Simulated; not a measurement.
# Geometry relaxation of HBr

HBr, computed with RKS PBE0-D4/def2-TZVP.

Figures and captions count atoms from 1; the log counts them from 0 in places.

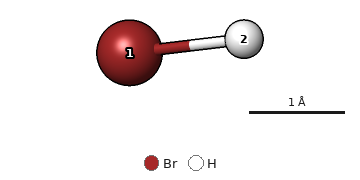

*The starting structure (ball-and-stick view, seen at a tilt; atoms are numbered from 1 in the order of the input).*

Bond lengths as drawn: Br–H 1.43 Å.

Input file:
```yaml
crystal:
  periodic: [false, false, false]
  atoms:
    - {symbol: Br, position_ang: [0.758794, -1.163547, -2.708664]}
    - {symbol: H, position_ang: [-0.451639, -0.967385, -1.963368]}
basis:
  gaussian: {orbitals: def2-TZVP}
hamiltonian: {xc: pbe0, dispersion: d4}
relax: {f_tol: 0.005, max_steps: 200}
```

Hardware: 4 threads of Intel Xeon @ 2.50GHz, 180 GiB of memory available, shared host.

Launch command:
```bash
dft run in.yaml --threads 4 --pin off --events-out ev --progress --plain --max-ram 9574MiB
```

What the program printed:
```
Functional definition: PBE0
  name "PBE0"
  cite "Adamo & Barone, J. Chem. Phys. 110, 6158 (1999) doi:10.1063/1.478522"
  cite "Perdew, Burke & Ernzerhof, Phys. Rev. Lett. 77, 3865 (1996) doi:10.1103/PhysRevLett.77.3865"
  parent pbe
  parameter a = 0.25
  parameter kappa = 0.804
  parameter beta = 0.06672455060314922
  exchange = (1 - a)*pbe_x(kappa = kappa, mu = beta*pi^2/3) + a*exact_x
  correlation = pbe_c(beta = beta)
457 factors; their error is unknown
mean field evaluation 1: about -70054.0261 eV, gradient 6.5e0 eV
mean field evaluation 2: about -70054.0913 eV, gradient 3.6e0 eV
mean field evaluation 4: about -70054.1298 eV, gradient 6.9e-2 eV
mean field evaluation 8: about -70054.5701 eV, gradient 3.9e-3 eV
mean field -70054.57013893 eV, -2574.4579679127 hartree, gradient 2.4e-5 eV, S^2 0.000000; 0 other end points of the search recorded, 0 dependent functions left out
the calculation of the forces begins
reference -70054.57015622 eV, -2574.4579685481 hartree; 18, 18 occupied and 36, 36 virtual orbitals, 457 factors
relax step   1: F+E_penalty+E_count = -70054.57566302 eV  Δ(F+E_penalty+E_count) = +0.000e0 eV  max|allowed force component| = 3.053e-1 eV/Å  Δτ_max = 0.0000 Å  (23 SCF iters, accepted)
these checks for a lower state are left out or cut short: starts, cluster_reference, orbital_swaps, neighbouring_geometries, increment
457 factors; their error is unknown
mean field evaluation 16: about -70054.1321 eV, gradient 5.8e-4 eV
mean field -70054.57270861 eV, -2574.4580623464 hartree, gradient 9.2e-6 eV, S^2 0.000000; 0 other end points of the search recorded, 0 dependent functions left out
the calculation of the forces begins
reference -70054.57272588 eV, -2574.4580629814 hartree; 18, 18 occupied and 36, 36 virtual orbitals, 457 factors
relax step   2: F+E_penalty+E_count = -70054.57822871 eV  Δ(F+E_penalty+E_count) = -2.566e-3 eV  max|allowed force component| = 5.173e-2 eV/Å  Δτ_max = 0.0060 Å  (29 SCF iters, accepted)
these checks for a lower state are left out or cut short: starts, cluster_reference, orbital_swaps, neighbouring_geometries, increment
457 factors; their error is unknown
mean field -70054.57278216 eV, -2574.4580650494 hartree, gradient 9.1e-6 eV, S^2 0.000000; 0 other end points of the search recorded, 0 dependent functions left out
the calculation of the forces begins
reference -70054.57279943 eV, -2574.4580656843 hartree; 18, 18 occupied and 36, 36 virtual orbitals, 457 factors
relax step   3: F+E_penalty+E_count = -70054.57830147 eV  Δ(F+E_penalty+E_count) = -7.276e-5 eV  max|allowed force component| = 6.311e-4 eV/Å  Δτ_max = 0.0012 Å  (29 SCF iters, accepted)
457 factors; their error is unknown
mean field evaluation 32: about -70054.1322 eV, gradient 1.2e-4 eV
```

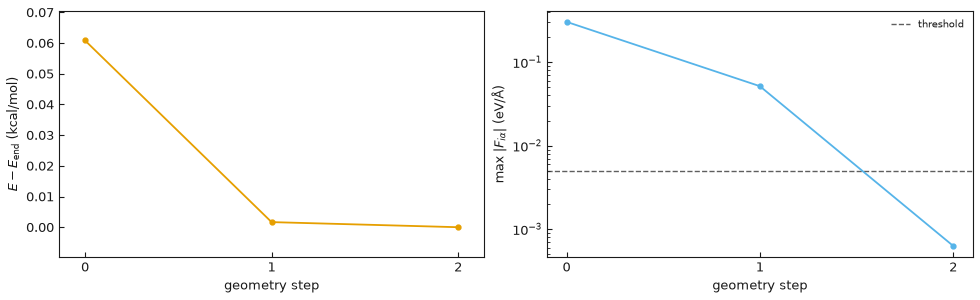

*Progress of the relaxation, step by step (the first geometry is step 0 here and step 1 in the log).*

The largest moves after the best rigid fit, 0.007 Å, are those of Br1 and H2. By element the largest moves are H 0.007 Å, Br 0.007 Å. Among the contacts that change: Br1–H2 1.435 → 1.421 Å. The energy falls by 0.06 kcal/mol in 2 geometry steps. The largest force component goes from 0.31 to 0.00063 eV/Å. (Atoms are counted from 1 in the order of the input.)

```
mean field -70054.57278216 eV, -2574.4580650494 hartree, gradient 9.1e-6 eV, S^2 0.000000; 1 other end points of the search recorded, 0 dependent functions left out
the calculation of the forces begins
reference -70054.57279943 eV, -2574.4580656843 hartree; 18, 18 occupied and 36, 36 virtual orbitals, 457 factors
Total energy: -70054.57831874 eV, -2574.4582685152 hartree
Atom 0 at     0.752706    -1.162560    -2.704915 Å, force     0.000631    -0.000102    -0.000389 eV/Å
Atom 1 at    -0.445551    -0.968372    -1.967117 Å, force    -0.000631     0.000102     0.000389 eV/Å
Dipole moment:    -0.167303     0.027113     0.103013 e Å
```

Trajectory as extended XYZ (Å, eV, eV/Å), 3 frames, from step=1 to step=3:
```
2
Properties=species:S:1:pos:R:3:forces:R:3 step=1 energy=-70054.57566
Br    0.7588   -1.1635   -2.7087   -0.3053   0.0495   0.1880
H    -0.4516   -0.9674   -1.9634    0.3053  -0.0495  -0.1880
2
Properties=species:S:1:pos:R:3:forces:R:3 step=2 energy=-70054.57823
Br    0.7537   -1.1627   -2.7055   -0.0517   0.0084   0.0319
H    -0.4466   -0.9682   -1.9665    0.0517  -0.0084  -0.0319
2
Properties=species:S:1:pos:R:3:forces:R:3 step=3 energy=-70054.57830
Br    0.7527   -1.1626   -2.7049    0.0006  -0.0001  -0.0004
H    -0.4456   -0.9684   -1.9671   -0.0006   0.0001   0.0004
```

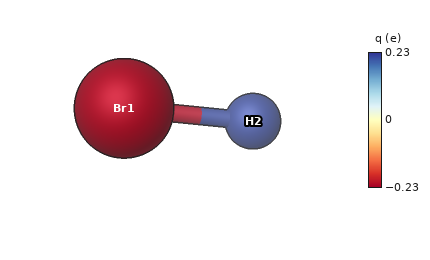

*Mulliken charges, as the colour of each atom (ball-and-stick view, seen at a tilt; atoms are numbered from 1 in the order of the input).*

By element: Br −0.22 and H +0.22 e.

Summary:

| quantity | value |
| --- | --- |
| outcome | converged |
| total energy | −70054.5783 eV |
| mean-field energy | −70054.5728 eV |
| dispersion energy | −0.0055 eV |
| SCF solution under orbital rotations | stable |
| largest force (length of the vector) at the end | 0.001 eV/Å |
| dipole moment | 0.95 D |
| wall time | 1.9 s (CPU time 5 s) |
| peak memory | 0.47 GiB |
